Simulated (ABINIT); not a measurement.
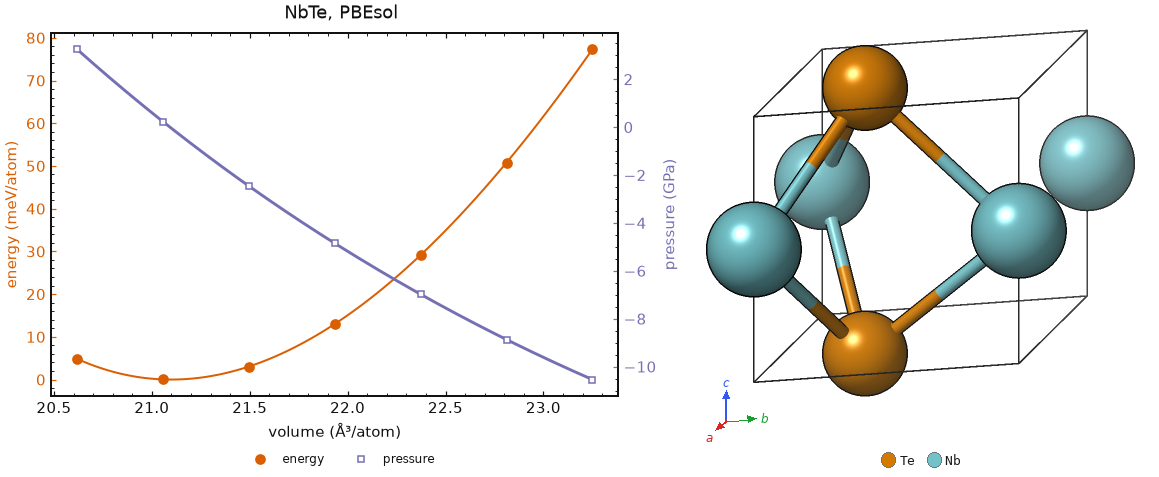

The figure shows the energy and pressure against volume for NbTe, space group P-6m2 (No. 187). The conventional cell is drawn beside the plot.

Structure:
```
CELL_PARAMETERS angstrom
3.70297 0.00000 0.00000
-1.85149 3.20687 0.00000
0.00000 0.00000 3.69421
ATOMIC_POSITIONS crystal
Te 0.66667 0.33333 0.00000
Nb 0.00000 0.00000 0.50000
```

Method: plane-wave DFT, no spin polarisation; energies at scaled volumes of the given cell, shape and fractions fixed, counted from the fit's minimum, third-order Birch-Murnaghan fit (ABINIT 10.8.3). Level: PBEsol.

- k mesh: 8×8×7
- occupations: Fermi–Dirac
- smearing width: 0.05 eV
- potentials: PseudoDojo NC SR PBEsol v0.4.1 standard
- wave cutoff: 1116 eV

**Give the fitted equation-of-state parameters.**

A third-order Birch–Murnaghan fit gives V0 = 21.10 Å³/atom, B0 = 136 GPa and B′ = 4.7.

**What does the pressure do across the range?**

It falls from 3.25 GPa at volume 20.62 Å³/atom to −10.54 GPa at 23.25 Å³/atom, and changes sign near 21.09 Å³/atom.

Caveats: pressures at fixed basis lie under the slope of the energies; shape and atomic fractions are frozen while scaling, which makes layered, chain and framework solids too stiff.

Run time: the PBEsol equation of state behind this (2 atoms in its input) took 7.8 min on one thread of Arm Neoverse V2. Launch command: `abinit run.abi > log 2>&1`. The host was shared with other jobs.
